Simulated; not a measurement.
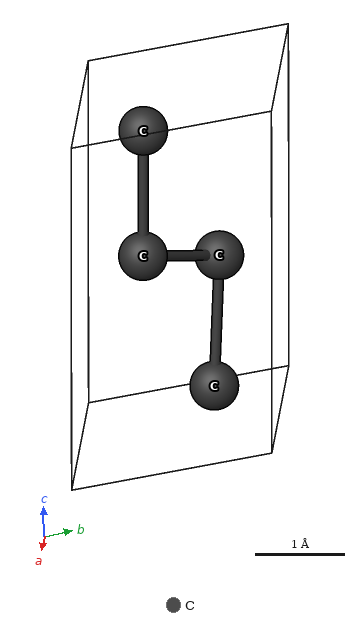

Figure 1. The input geometry (ball-and-stick view of the cell of the calculation, seen at an oblique angle). An atom can appear more than once, as a periodic image.

## Run report: C, single-point calculation

The run: single-point calculation of C (P1, 4 atoms in the cell). Method and program: DFT PBE, scalar-relativistic, plane waves, PAW, no spin polarisation.

The structure derives from an entry of the Crystallography Open Database. It belongs to a series of runs on one base structure; here: all atoms moved at random (sigma 0.03 A a component), cell strained at random (sigma 0.03). Figures and captions count atoms from 1; the log counts them from 0 in places.

Input:
```yaml
crystal:
  lattice:
    - [2.5938983573, 0.0238559828, 0.0037013789]
    - [-1.2762892914, 2.1575934881, -0.0014009128]
    - [0.0060443701, 0.000848113, 4.1718725533]
  atoms:
    - { symbol: C, position: [0.3384632155, 0.6568036005, 0.0652142609] }
    - { symbol: C, position: [0.6470984163, 0.3278635359, 0.5589080716] }
    - { symbol: C, position: [0.3480397261, 0.6836447436, 0.4462622597] }
    - { symbol: C, position: [0.6663986421, 0.33168812, 0.9296154078] }
basis:
  ecutwfc: 420
kpoints:
  mp_grid: { grid: [12, 12, 6] }
hamiltonian:
  xc: pbe
scf:
  occupations: { method: gaussian, width: 0.05 }
output:
  forces: true
  stress: true
  eigenvalues: true
  write_density: true
  write_potential: true
  elf: true
  volumetric_format: npy
```

Command:
```bash
dft run input.yaml --threads 1 --pin off --max-ram 2560MiB --backend cpu --events-out ev --progress --plain --runs-dir out
```

The program's output:
```
Engine: dft, aarch64-unknown-linux-gnu
Pseudopotentials: kind: paw
Pseudopotential: C, paw, valence charge 4, recommended cutoff 420 eV (normal), C.paw
Functional definition: PBE
  parameter kappa = 0.804
  parameter beta = 0.06672455060314922
  exchange = pbe_x(kappa = kappa, mu = beta*pi^2/3)
  correlation = pbe_c(beta = beta)
Crystal: 4 atoms, lattice volume = 23.475 Å³
Basis set: ecut = 420 eV, 457 PW (Γ), exchange–correlation on 36×36×60 points (8 copies of the dense FFT grid, shifted against one another)
Bands: 12, of which v1, the nominal top of the filled ones, is band 8 counted from 1 (7 counted from 0)
Symmetry: 1 space group operations
Space group: P1 (ITA 1), of the structure as read, at distance tolerance 2.9e-5 Å
k-points: 436 of 864 (time reversal used)
Non-local potential: C, projectors of the file, l = 0: 2, l = 1: 2, l = 2: 1
PAW form: soft (Blöchl's): semilocal exchange-correlation on the pseudo side does not see the compensation charge
PAW one-centre angular grid: C, 110 points (default); XC on 64 Gauss nodes
Initial density: superposition of atomic densities (neutral atoms: chi_scale 0, normalization atom), corrected by the library's trained network
Initial wavefunctions: pseudopotential atomic-orbital guess
Functional: x = pbe(κ = 0.804, μ = 0.2195149727645171), c = pbe(β = 0.06672455060314922)
SCF iter   1: F=—  HF=-1002.828753 eV  |F-HF|=—  |Δ(HF+E_count)|=         —  Δρ=3.40e-3  dr2=1.30e-3  ethr=1.77e-3  ⟨swp⟩=5.8  Hψ=30794  notcnv=0
preconditioner: auto → none  [insulator: Δε(μ)=2.825 eV  Ē_g=16.461 eV  σ=0.050 eV  W_gap=1.00  n_scr=2 (ndim 8)  ℏωp=30.7 eV  f_vac=0.000  D(μ)=0.00/eV (n_scr^D=0)  ε∞_Penn≈4.5]
SCF iter   2: F=—  HF=-1002.828593 eV  |F-HF|=—  |Δ(HF+E_count)|=   1.60e-4  Δρ=1.54e-3  dr2=2.00e-4  ethr=8.15e-6  ⟨swp⟩=2.1  Hψ=11245  notcnv=0
SCF iter   3: F=—  HF=-1002.828714 eV  |F-HF|=—  |Δ(HF+E_count)|=   1.22e-4  Δρ=4.96e-4  dr2=3.69e-5  ethr=1.25e-6  ⟨swp⟩=2.4  Hψ=8221  notcnv=0
SCF iter   4: F=—  HF=-1002.828722 eV  |F-HF|=—  |Δ(HF+E_count)|=   7.27e-6  Δρ=1.25e-4  dr2=1.19e-6  ethr=2.31e-7  ⟨swp⟩=2.1  Hψ=7470  notcnv=0
SCF iter   5: F=—  HF=-1002.828723 eV  |F-HF|=—  |Δ(HF+E_count)|=   1.15e-6  Δρ=3.85e-5  dr2=4.28e-7  ethr=7.41e-9  ⟨swp⟩=2.0  Hψ=8601  notcnv=0
SCF iter   6: F=-1002.828723 eV  HF=-1002.828723 eV  |F-HF|=3.71e-10  |Δ(HF+E_count)|=   1.02e-7  Δρ=7.04e-6  dr2=7.41e-9  ethr=6.25e-10  ⟨swp⟩=6.3  Hψ=31016  notcnv=0
SCF 1 converged in 6 iterations: F = -1002.828723 eV  dr2 = 7.41e-9
  greatest PAW one-centre occupation: 0.645 electrons in one spin orbital (limit 2), on the C atom at site 1 (counted from 0), in its partial waves of l = 0
SCF converged after 6 iterations
Free energy (F): -1002.828723 eV
Harris-Foulkes:  -1002.828723 eV  (|F-HF|=3.71e-10)
Internal energy: -1002.828723 eV  (E = F + TS)
E sigma→0 (E₀):  -1002.828723 eV
Fermi energy:    14.968167 eV
--- Per-component energies (eV) ---
  E_band       = 62.834030
  E_kinetic    = 364.987316
  E_local      = -253.702284  (includes V_loc(G=0)·N_el)
  E_nonlocal   = 106.160434
  E_hartree    = 56.029969
  E_xc         = -193.769302
  E_vxc        = -240.473379  (∫ρ·V_xc dr)
  E_paw        = -396.522952  (= ΣΔE_a)
  E_vpaw       = -26.197865  (= ΣTr[D̂ρ^β])
  E_aug_tail   = 0.000035  (compensation charges beyond the density's cutoff)
  E_ewald      = -686.011939
  E_smearing   = -0.000000  (= −TS)
  E_closure    = -0.000000  (closes the sum)
  Σ components = -1002.828723   (vs F -1002.828723, Δ=0.00e0)
--- Forces (eV/Å), atoms counted from 1 ---
  atom   1  C     -0.68401711     0.83702868    -0.86605476
  atom   2  C      1.73365323     1.72814589     1.45007508
  atom   3  C     -1.40621530    -2.03370474    -2.47029668
  atom   4  C      0.35657198    -0.53147990     1.88627600
  max |Σ_I F_I| component: 1.01e-5 eV/Å
--- Stress (GPa, compression-positive) ---
      -32.287693      -9.412768      -0.852176
       -9.412768       4.380969       2.019338
       -0.852177       2.019339       3.036277
  P = ⅓ Tr σ = -8.2901 GPa (-82.901 kbar)
--- Band table (eV; the first three rows and the last of 436) ---
  k-point 0: bands = ["-8.3830", "-2.7459", "-0.3244", "9.2768", "10.1282", "12.5784", "12.6840", "13.5540", "16.5393", "18.3767", "18.6693", "20.5294"]
  k-point 1: bands = ["-8.1982", "-3.8675", "1.1124", "9.3977", "10.2353", "11.5696", "12.3806", "13.1457", "16.8808", "18.7545", "19.0658", "20.5406"]
  k-point 2: bands = ["-7.6527", "-5.3851", "3.5593", "9.0248", "9.7419", "10.7688", "11.7846", "12.3659", "17.5768", "19.4465", "19.5722", "20.4841"]
  k-point 435: bands = ["-2.0999", "-1.4809", "-0.1615", "0.3767", "7.4723", "8.2697", "8.5308", "8.8872", "18.1775", "18.9048", "19.2424", "19.8338"]
```

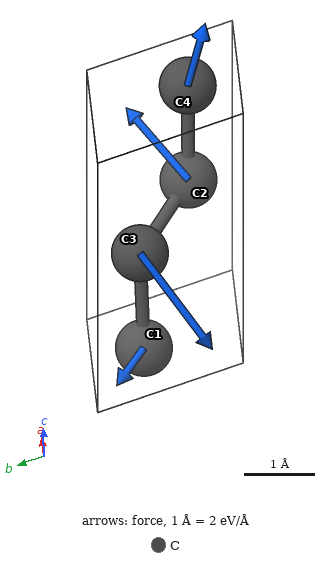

Figure 2. Forces on the atoms as blue arrows (ball-and-stick view of the cell of the calculation, seen at an oblique angle; atoms are numbered from 1 in the order of the input). The largest act on C3 (3.50 eV/Å); C2 (2.85 eV/Å); C4 (1.99 eV/Å); C1 (1.39 eV/Å). The geometry is not a stationary point of this energy.

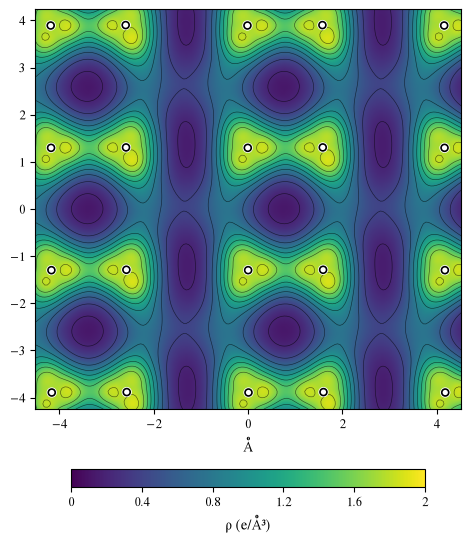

Figure 3. Valence charge density (pseudo) on the (11̄0) plane of the conventional cell. Circles mark the nuclei in the plane (C). C–C (1.59 Å): ρ is about 1.5 e/Å³ halfway. C–C (1.59 Å): ρ at the midpoint is about 1.5 e/Å³. Away from the nuclei the density in this plane falls to 0.13 e/Å³ at its lowest. Core electrons are frozen (PAW), so the fields are smoothed inside the atomic spheres.

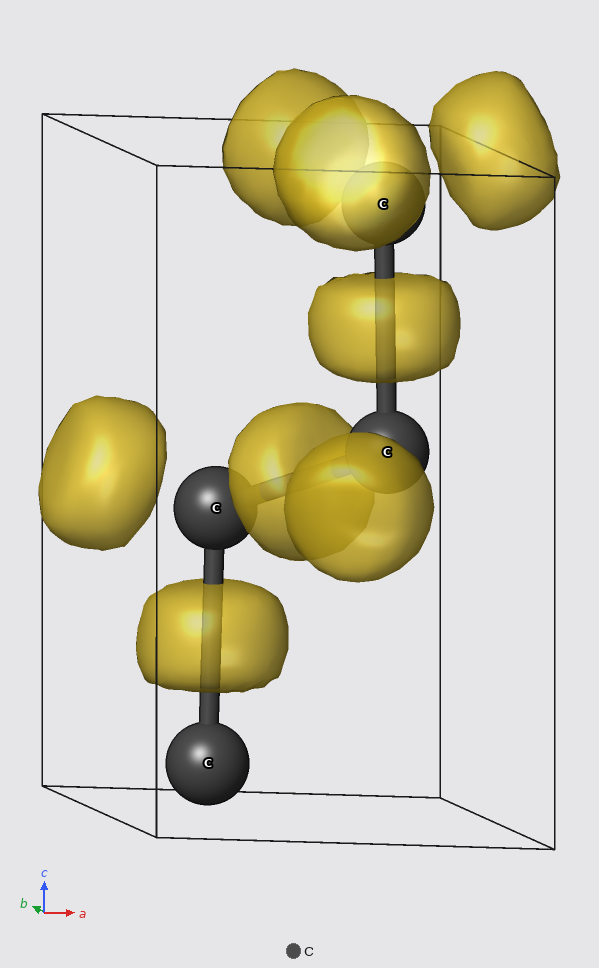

Figure 4. Isosurface of the ELF at 0.75 (yellow), seen slightly off an axis. Core shells and regions of very low density are left out. Sticks mark near contacts. The outline is the cell set on symmetry axes. The ELF exceeds this value in eight regions between bonded C–C atoms (shared pairs), counted in one cell of 4 atoms.  Values along the shortest contacts: C–C (1.47 Å): the ELF peaks at about 0.95 between the atoms, which marks a shared electron pair. C–C (1.52 Å): the ELF peaks at about 0.95 between the atoms, as expected for localised, shared-pair bonding.

Results in brief:

| quantity | value |
| --- | --- |
| outcome | converged |
| space group (tolerance 0.01 Å) | P1 (1) |
| electrons treated | 16 |
| free energy | −1002.8287 eV |
| Fermi energy | 14.968 eV |
| gap on the k-point mesh | 2.83 eV |
| pressure | −8.29 GPa |
| largest force (length of the vector) | 3.495 eV/Å |
| hardware | 1 thread of Arm Neoverse V1, 24 GiB of memory available, shared host |
| wall time | 20 s |
| peak memory | 0.41 GiB |
